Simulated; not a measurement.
# Pnnm (COD entry) AlH3, size series (96 atoms) under strain: runs compared

Aim: relax Pnnm (COD entry) AlH3, size series (96 atoms), then change its volume and shape to read moduli from the stress.

Computed with an electronic-structure code: Kohn-Sham DFT, PBE, PAW (set soft_2), plane waves.

## 1. The cell as built

The cell holds 96 atoms: 24 Al and 72 H. Cell: a = 10.761 Å, b = 7.356 Å, c = 11.550 Å, α = 90.0°, β = 90.0°, γ = 90.0°. It derives from AlH3 (Pnnm, COD entry), repeated 2×1×2. Pnnm (COD entry) AlH3 (cell 5.381, 7.356, 5.775, 90, 90, 90), 2 x 1 x 2 conventional cells; ideal positions.

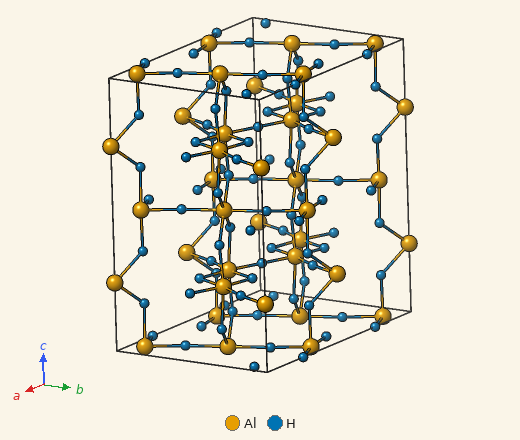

The cell as built. Bonds to atoms that aren't drawn are left out. Some periodic images of atoms are drawn too.

Limits known from the start: Only the Γ point is sampled.

## 2. The reference run

The reference is a single point at the end of the relaxation.

Every strained cell starts from the geometry of this run, and its atoms are relaxed with the cell held.

Its input, with most atom lines left out:

```yaml
crystal:
  lattice:
    - [10.99402, 0.0, 0.0]
    - [0.0, 7.27994, 0.0]
    - [0.0, 0.0, 11.72451]
  atoms:
    - { symbol: Al, position: [1.0, 1.0, 0.25] }
    - { symbol: Al, position: [0.25, 0.5, 1.0] }
    - { symbol: Al, position: [0.39519, 0.08523, 1.0] }
    - { symbol: Al, position: [0.10481, 0.91477, 1.0] }
    - { symbol: Al, position: [0.35481, 0.58523, 0.25] }
    - { symbol: Al, position: [0.14519, 0.41477, 0.25] }
    - { symbol: H, position: [1.0, 0.5, 0.25] }
    [... atom lines 8 to 96 left out ...]
kpoints:
  mp_grid: { grid: [1, 1, 1] }
hamiltonian:
  xc: pbe
scf:
  occupations: { method: fixed }
output:
  forces: true
  stress: true
  populations: intrinsic
  dos:
    method: { smearing: { sigma: 0.1 } }
    de: 0.1
    projected: { site_lists: { Al: [Al], H: [H] } }
  eigenvalues: true
  write_density: true
  write_potential: true
  volumetric_format: npy
  elf: true
```

| Quantity | Value |
| --- | --- |
| free energy per atom | -146.2707 eV/atom |
| r.m.s. force component | 0.00162 eV/Å |
| pressure | -0.008505 GPa |

Filled and empty levels are parted by 3.42 eV at Γ alone; the mesh holds the band edges only if they fold onto it, so the gap at this level can be narrower or closed, while semilocal functionals tend to narrow gaps against experiment.

## 3. The runs

Each row is one run, on 4 threads of AMD EPYC 9R45, shared host. The free energy is the program's total, comparable only between runs with the same functional, potentials and atoms.

```
                                 run  atoms    outcome  ionic steps, all passes  free energy (eV)   time  host memory (GiB)
           Single point at the start     96  converged                        -        -14038.071  1.6 s               0.80
              Cell and atoms relaxed     96  converged                        8        -14041.986  7.7 s               0.84
Single point at the relaxed geometry     96  converged                        -        -14041.986  2.5 s               0.87
                         Volume -3 %     96  converged                        2        -14041.865  2.6 s               0.86
                         Volume +3 %     96  converged                        2        -14041.872  2.7 s               0.89
                         Volume -6 %     96  converged                        3        -14041.498  3.7 s               0.84
                         Volume +6 %     96  converged                        3        -14041.559  3.8 s               0.90
                        Volume -10 %     96  converged                        3        -14040.548  3.6 s               0.83
            Stretched by 1 % along x     96  converged                        2        -14041.959  2.6 s               0.88
           Compressed by 1 % along x     96  converged                        2        -14041.958  2.8 s               0.87
                Sheared by 2 % in xy     96  converged                        2        -14041.942  2.7 s               0.87
```

In some runs the program notes that the SCF threshold is loose for the stress.

## 4. Pressure against volume

Atoms are relaxed at each volume, in the scaled cell.

```csv
volume change (%),volume (Å³/atom),energy change (meV/atom),pressure (GPa),largest move on relaxing (Å),bonds,gap (eV)
-10,8.797,14.98,5.28,0.08,144,3.77
-6,9.188,5.09,2.91,0.05,144,3.67
-3,9.482,1.26,1.40,0.02,144,3.55
+0,9.775,0.00,-0.01,-,144,3.42
+3,10.068,1.18,-1.19,0.02,144,3.30
+6,10.361,4.45,-2.32,0.04,144,3.19
```

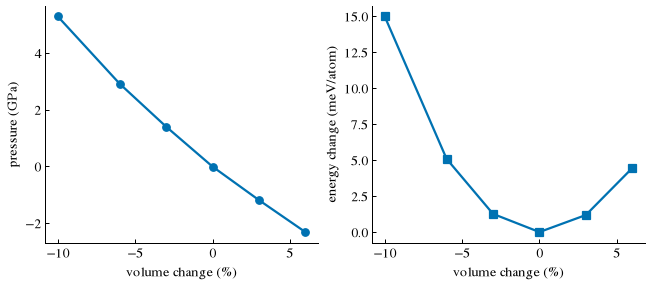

Pressure and energy against volume.

## 5. Uniaxial strain and shear

Stress (GPa, compression positive) less that of the relaxed cell, atoms relaxed:

```csv
strain,xx,yy,zz,xy,energy change (meV/atom)
stretched by 1 % along x,-0.872,-0.393,-0.079,0.000,0.29
compressed by 1 % along x,0.929,0.414,0.078,0.000,0.30
sheared by 2 % in xy,0.009,0.009,0.002,-0.672,0.46
```

## 6. Outcome

The bulk modulus, from the slope of pressure against ln V over the three points nearest the relaxed volume, is 43.2 GPa; a quadratic over all points gives a pressure derivative of about 2.9. The gap goes from 3.77 eV at the smallest volume to 3.19 eV at the largest, -3.6 eV per unit of ln V by a straight line, on the run's k-points. In the Cartesian axes of the cell, finite differences give C11 = 90.0, C12 = 40.4, C13 = 7.85 and C66 = 33.6 GPa (the shear of 2 % is the engineering strain, εxy = 0.01).

**Limits.** Strains are finite and relaxations stop at the force tolerance of the input, which can leave moduli too stiff; they are those of a static cell at zero temperature. Volumes are changed with the cell's shape held, so in an anisotropic solid the modulus lies over the one under free hydrostatic load. The program notes that the SCF threshold of the relaxations is loose for the stress.

The DFT runs together took 36 s of wall time.

[Logs are printed without paths, hosts, clocks, repeated set-up lines and the standing remarks that a program may print on its own settings, such as how far it seeks lower states.]

[Hosts, paths, dates, database ids (printed as entryN), source tags and the programs' standing remarks are cut or masked in the printed files.]
